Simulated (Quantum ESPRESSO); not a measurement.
# Collinear magnetic orders of RbFeF3 with Quantum ESPRESSO

Aim: find out which collinear order of RbFeF3 costs least.

Calculated with Quantum ESPRESSO 7.5; LDA with U = 4.5 eV on Fe d (ortho-atomic projectors); plane waves with GBRV 1.5 LDA potentials, no spin-orbit coupling.

## (1) Starting point

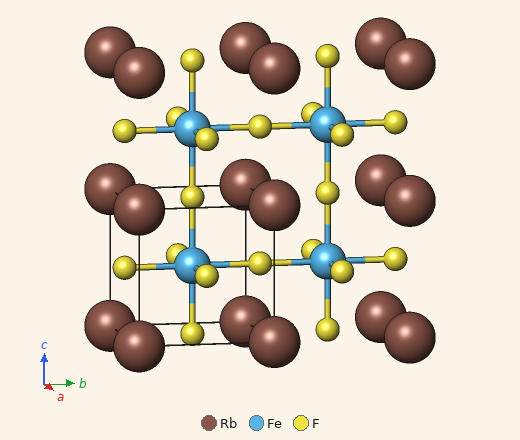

Start, viewed slightly off an axis; rubidium brown, iron blue, fluorine yellow. 1×2×2 cells are drawn. Some periodic images of atoms are drawn too.

The cell comes from Materials Project 2023-11-01, a database of computed structures, and need not be the stable phase.

## (2) Start 1: ferro +

The signs are those of the starting moments on the seeded atoms, the atoms that are given a moment.

pw.in

```
&CONTROL
  calculation = 'scf'
  prefix = 'pwscf'
  outdir = './tmp'
  pseudo_dir = './pseudo'
  disk_io = 'nowf'
/
&SYSTEM
  ibrav = 0
  celldm(1) = 8
  nat = 5
  ntyp = 3
  ecutwfc = 40
  ecutrho = 280
  nbnd = 34
  occupations = 'smearing'
  smearing = 'fd'
  degauss = 0.00367493
  nspin = 2
  starting_magnetization(1) = 0
  starting_magnetization(2) = 0.25
  starting_magnetization(3) = 0
/
&ELECTRONS
  conv_thr = 1d-08
  electron_maxstep = 150
  mixing_beta = 0.3
/
ATOMIC_SPECIES
Rb     85.4678 rb_lda_v1.uspp.F.UPF
Fe     55.8450 fe_lda_v1.5.uspp.F.UPF
F      18.9984 f_lda_v1.4.uspp.F.UPF
CELL_PARAMETERS alat
   0.9969947006972    0.0000000000000    0.0000000000000
   0.0000000000000    0.9969947006972    0.0000000000000
   0.0000000000000    0.0000000000000    0.9969947006972
ATOMIC_POSITIONS crystal
Rb      0.0000000000    0.0000000000    0.0000000000
Fe      0.5000000000    0.5000000000    0.5000000000
F       0.0000000000    0.5000000000    0.5000000000
F       0.5000000000    0.0000000000    0.5000000000
F       0.5000000000    0.5000000000    0.0000000000
K_POINTS automatic
6 6 6 0 0 0
HUBBARD {ortho-atomic}
U Fe-3d 4.5000
```

On the command line:

```
OMP_NUM_THREADS=1 mpirun -n 4 pw.x -nk 4 -in pw.in > pw.out
```

Log:

```text
Program PWSCF v.7.5 starts

     Message from routine setup:
     using ibrav=0 with symmetry is DISCOURAGED, use correct ibrav instead

     K-points division:     npool     =       4
     Subspace diagonalization in iterative solution of the eigenvalue problem:

     G-vector sticks info
     --------------------
     sticks:   dense  smooth     PW     G-vecs:    dense   smooth      PW
     Sum        1425     805    241                40243    17269    2945

     Using Slab Decomposition

     bravais-lattice index     =            0
     lattice parameter (alat)  =       8.0000  a.u.
     unit-cell volume          =     507.3977 (a.u.)^3
     number of atoms/cell      =            5
     number of atomic types    =            3
     number of electrons       =        46.00
     number of Kohn-Sham states=           34
     kinetic-energy cutoff     =      40.0000  Ry
     charge density cutoff     =     280.0000  Ry
     scf convergence threshold =      1.0E-08
     mixing beta               =       0.3000
     number of iterations used =            8  plain     mixing
     Exchange-correlation=  SLA  PZ   NOGX NOGC
                           (   1   1   0   0   0   0   0)
     Hubbard projectors: ortho-atomic
     Hubbard parameters of DFT+U (Dudarev formulation) in eV:
     U(Fe-3d) =  4.5000

     Internal variables: lda_plus_u =T, lda_plus_u_kind = 0

     Internal variables: orbital_resolved =F, hub_pot_fix =F, apply_U = F

     celldm(1)=   8.000000  celldm(2)=   0.000000  celldm(3)=   0.000000
     celldm(4)=   0.000000  celldm(5)=   0.000000  celldm(6)=   0.000000

     crystal axes: (cart. coord. in units of alat)
               a(1) = (   0.996995   0.000000   0.000000 )
               a(2) = (   0.000000   0.996995   0.000000 )
               a(3) = (   0.000000   0.000000   0.996995 )

     reciprocal axes: (cart. coord. in units 2 pi/alat)
               b(1) = (  1.003014  0.000000  0.000000 )
               b(2) = (  0.000000  1.003014  0.000000 )
               b(3) = (  0.000000  0.000000  1.003014 )

     PseudoPot. # 1 for Rb read from file:
     rb_lda_v1.uspp.F.UPF
     Pseudo is Ultrasoft + core correction, Zval =  9.0
     Generated by new atomic code, or converted to UPF format
     Using radial grid of  881 points,  6 beta functions with:
                l(1) =   0
                l(2) =   0
                l(3) =   1
                l(4) =   1
                l(5) =   2
                l(6) =   2
     Q(r) pseudized with  8 coefficients,  rinner =    1.900   1.900   1.900
                                                       1.900   1.900

     PseudoPot. # 2 for Fe read from file:
     fe_lda_v1.5.uspp.F.UPF
     Pseudo is Ultrasoft + core correction, Zval = 16.0
     Generated by new atomic code, or converted to UPF format
     Using radial grid of  861 points,  6 beta functions with:
                l(1) =   0
                l(2) =   0
                l(3) =   1
                l(4) =   1
                l(5) =   2
                l(6) =   2
     Q(r) pseudized with  8 coefficients,  rinner =    1.000   1.000   1.000
                                                       1.000   1.000

     PseudoPot. # 3 for F  read from file:
     f_lda_v1.4.uspp.F.UPF
     Pseudo is Ultrasoft, Zval =  7.0
     Generated by new atomic code, or converted to UPF format
     Using radial grid of  799 points,  4 beta functions with:
                l(1) =   0
                l(2) =   0
                l(3) =   1
                l(4) =   1
     Q(r) pseudized with  8 coefficients,  rinner =    0.950   0.950   0.950

     atomic species   valence    mass     pseudopotential
     Rb                9.00    85.46780     Rb( 1.00)
     Fe               16.00    55.84500     Fe( 1.00)
     F                 7.00    18.99840     F ( 1.00)

     Starting magnetic structure
     atomic species   magnetization
     Rb              0.000
     Fe              0.250
     F               0.000

     48 Sym. Ops., with inversion, found

   Cartesian axes

     site n.     atom                  positions (alat units)
         1        Rb     tau(   1) = (   0.0000000   0.0000000   0.0000000  )
         2        Fe     tau(   2) = (   0.4984974   0.4984974   0.4984974  )
         3        F      tau(   3) = (   0.0000000   0.4984974   0.4984974  )
         4        F      tau(   4) = (   0.4984974   0.0000000   0.4984974  )
         5        F      tau(   5) = (   0.4984974   0.4984974   0.0000000  )

     number of k points=    20  Fermi-Dirac smearing, width (Ry)=  0.0037
                       cart. coord. in units 2pi/alat
        k(    1) = (   0.0000000   0.0000000   0.0000000), wk =   0.0046296
        k(    2) = (   0.0000000   0.0000000   0.1671691), wk =   0.0277778
        k(    3) = (   0.0000000   0.0000000   0.3343381), wk =   0.0277778
        k(    4) = (   0.0000000   0.0000000  -0.5015072), wk =   0.0138889
        k(    5) = (   0.0000000   0.1671691   0.1671691), wk =   0.0555556
        [... 15 further k-points ...]

     Dense  grid:    40243 G-vectors     FFT dimensions: (  45,  45,  45)

     Smooth grid:    17269 G-vectors     FFT dimensions: (  36,  36,  36)

     Check: negative core charge=   -0.000019
     Generating pointlists ...
     new r_m :   0.2908 (alat units)  2.3264 (a.u.) for type    1
     new r_m :   0.2056 (alat units)  1.6450 (a.u.) for type    2
     new r_m :   0.2056 (alat units)  1.6450 (a.u.) for type    3

     Initial potential from superposition of free atoms

     starting charge      44.4956, renormalised to      46.0000

     negative rho (up, down):  3.382E-02 3.383E-02

     STARTING HUBBARD OCCUPATIONS:

     =================== HUBBARD OCCUPATIONS ===================
     ------------------------ ATOM    2 ------------------------
     Tr[ns(  2)] (up, down, total) =   5.00000  0.00000  5.00000
     Atomic magnetic moment for atom   2 =   5.00000
     [... lines left out ...]
     Number of occupied Hubbard levels =    5.0000

     Atomic wfc used for Hubbard projectors are orthogonalized

     Starting wfcs are   35 randomized atomic wfcs

     Self-consistent Calculation

     iteration #  1     ecut=    40.00 Ry     beta= 0.30
     Davidson diagonalization with overlap
     ethr =  1.00E-02,  avg # of iterations =  3.6

     =================== HUBBARD OCCUPATIONS ===================
     ------------------------ ATOM    2 ------------------------
     Tr[ns(  2)] (up, down, total) =   4.95577  0.93495  5.89072
     Atomic magnetic moment for atom   2 =   4.02082
     [... lines left out ...]
     Number of occupied Hubbard levels =    5.8907

     Threshold (ethr) on eigenvalues was too large:
     Diagonalizing with lowered threshold

     Davidson diagonalization with overlap
     ethr =  3.66E-04,  avg # of iterations =  2.3

     negative rho (up, down):  3.316E-02 3.317E-02

     total energy              =    -449.40511417 Ry
     estimated scf accuracy    <       0.18089281 Ry

     total magnetization       =     4.23 Bohr mag/cell
     absolute magnetization    =     4.23 Bohr mag/cell

     iteration #  2     ecut=    40.00 Ry     beta= 0.30
     Davidson diagonalization with overlap
     ethr =  3.93E-04,  avg # of iterations =  2.6

     negative rho (up, down):  3.295E-02 3.296E-02

     total energy              =    -449.43950126 Ry
     estimated scf accuracy    <       0.05290754 Ry

     total magnetization       =     4.00 Bohr mag/cell
     absolute magnetization    =     4.01 Bohr mag/cell

     iteration #  3     ecut=    40.00 Ry     beta= 0.30
     Davidson diagonalization with overlap
     ethr =  1.15E-04,  avg # of iterations =  2.1

     negative rho (up, down):  3.281E-02 3.282E-02

     total energy              =    -449.43864434 Ry
     estimated scf accuracy    <       0.01843988 Ry

     total magnetization       =     4.00 Bohr mag/cell
     absolute magnetization    =     4.01 Bohr mag/cell

     [... further iterations left out ...]

     iteration #  8     ecut=    40.00 Ry     beta= 0.30
     Davidson diagonalization with overlap
     ethr =  7.54E-09,  avg # of iterations =  2.5

     negative rho (up, down):  3.287E-02 3.287E-02

     total energy              =    -449.44078518 Ry
     estimated scf accuracy    <       0.00000143 Ry

     total magnetization       =     4.00 Bohr mag/cell
     absolute magnetization    =     4.03 Bohr mag/cell

     iteration #  9     ecut=    40.00 Ry     beta= 0.30
     Davidson diagonalization with overlap
     ethr =  3.11E-09,  avg # of iterations =  2.5

     negative rho (up, down):  3.287E-02 3.287E-02

     total energy              =    -449.44078558 Ry
     estimated scf accuracy    <       0.00000009 Ry

     total magnetization       =     4.00 Bohr mag/cell
     absolute magnetization    =     4.03 Bohr mag/cell

     iteration # 10     ecut=    40.00 Ry     beta= 0.30
     Davidson diagonalization with overlap
     ethr =  2.04E-10,  avg # of iterations =  2.0

     negative rho (up, down):  3.287E-02 3.287E-02

     total energy              =    -449.44078558 Ry
     estimated scf accuracy    <       0.00000005 Ry

     total magnetization       =     4.00 Bohr mag/cell
     absolute magnetization    =     4.03 Bohr mag/cell

     iteration # 11     ecut=    40.00 Ry     beta= 0.30
     Davidson diagonalization with overlap
     ethr =  1.09E-10,  avg # of iterations =  2.1

     negative rho (up, down):  3.287E-02 3.287E-02

     Magnetic moment per site  (integrated on atomic sphere of radius R)
     atom   1 (R=0.291)  charge=  7.3186  magn= -0.0023
     atom   2 (R=0.206)  charge= 13.3985  magn=  3.5217
     atom   3 (R=0.206)  charge=  6.6649  magn=  0.0678
     atom   4 (R=0.206)  charge=  6.6649  magn=  0.0678
     atom   5 (R=0.206)  charge=  6.6649  magn=  0.0678

     End of self-consistent calculation

     =================== HUBBARD OCCUPATIONS ===================
     ------------------------ ATOM    2 ------------------------
     Tr[ns(  2)] (up, down, total) =   4.96660  1.16478  6.13139
     Atomic magnetic moment for atom   2 =   3.80182
     [... lines left out ...]
     Number of occupied Hubbard levels =    6.1314

     [... lines left out ...]
     the Fermi energy is     7.9971 ev

!    total energy              =    -449.44078559 Ry
     estimated scf accuracy    <          2.9E-09 Ry
     smearing contrib. (-TS)   =      -0.00279005 Ry
     internal energy E=F+TS    =    -449.43799554 Ry

     The total energy is F=E-TS. E is the sum of the following terms:
     one-electron contribution =    -285.61922941 Ry
     hartree contribution      =     163.74072442 Ry
     xc contribution           =     -69.40443558 Ry
     ewald contribution        =    -258.29256115 Ry
     Hubbard energy            =       0.13750618 Ry

     total magnetization       =     4.00 Bohr mag/cell
     absolute magnetization    =     4.03 Bohr mag/cell

     convergence has been achieved in  11 iterations

=------------------------------------------------------------------------------=
   JOB DONE.
=------------------------------------------------------------------------------=
```

It took 13 s on 4 MPI ranks of Intel Xeon Platinum 8488C (Sapphire Rapids), shared host; peak memory 0.5 GiB.

Spin moment in the atom's sphere by atom:

| atom | spin moment in the atom's sphere (μB) |
| --- | --- |
| Rb1 | 0.00 |
| Fe2 | 3.52 |
| F3 | 0.07 |
| F4 | 0.07 |
| F5 | 0.07 |

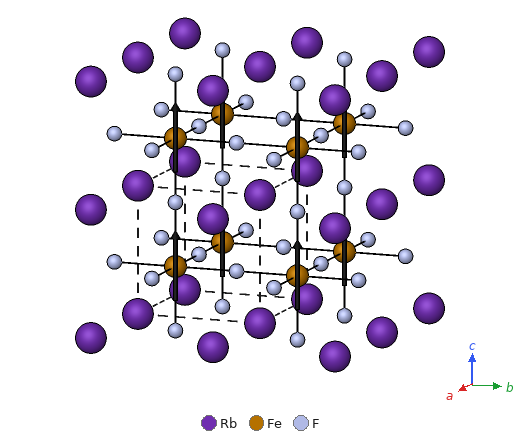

Spin moment in the atom's sphere as arrows, the longest 3.52 μB. Up and down stand for the sign. Arrows give size and sign along the axis of quantisation, drawn up and down the page. 2×2×2 cells are drawn. Some periodic images of atoms are drawn too.

Read from the output:

```yaml
smearing_term_ts: 0.03796 eV
magnetization: 4 μB
absolute_magnetization: 4.028 μB
final_state: ferromagnetic
```

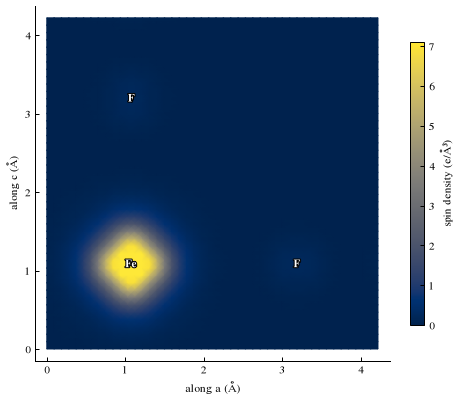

Spin density in the ac plane at fractional y = 0.500, with atoms of Fe and F within 0.2 Å of it. The map starts off the cell's origin, so that atoms lie inside it.

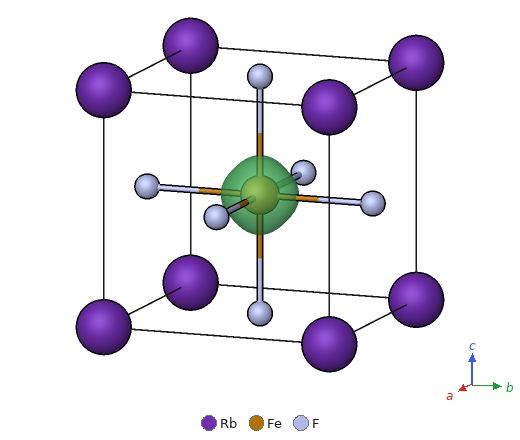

Surface of spin density = 0.67 e/Å³, which holds about 70 % of the integral of its size.

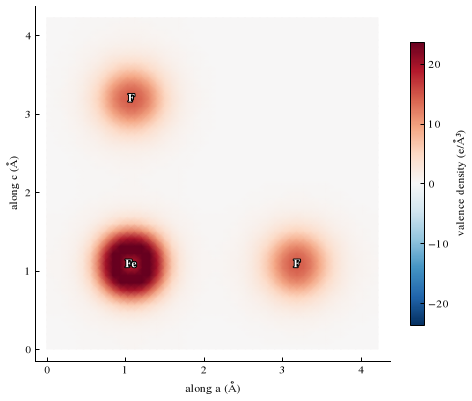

Valence density in the ac plane at fractional y = 0.500, with atoms of Fe and F within 0.2 Å of it. It is the smooth field of the valence electrons, not physical close to the nuclei. The map starts off the cell's origin, so that atoms lie inside it.

(Part 1 of 2 ends here.)

[Logs and program files are shortened in this print: banners, set-up blocks, solver, clock and traceback lines can be left out without a mark of their own.]

[Logs are printed without paths, hosts, clocks, repeated set-up lines and the standing remarks that a program may print on its own settings, such as how far it seeks lower states.]

[Hosts, paths, dates, database ids (printed as entryN), source tags and the programs' standing remarks are cut or masked in the printed files.]

[Where a cell is said to come from a database of computed structures, the database is the Materials Project.]
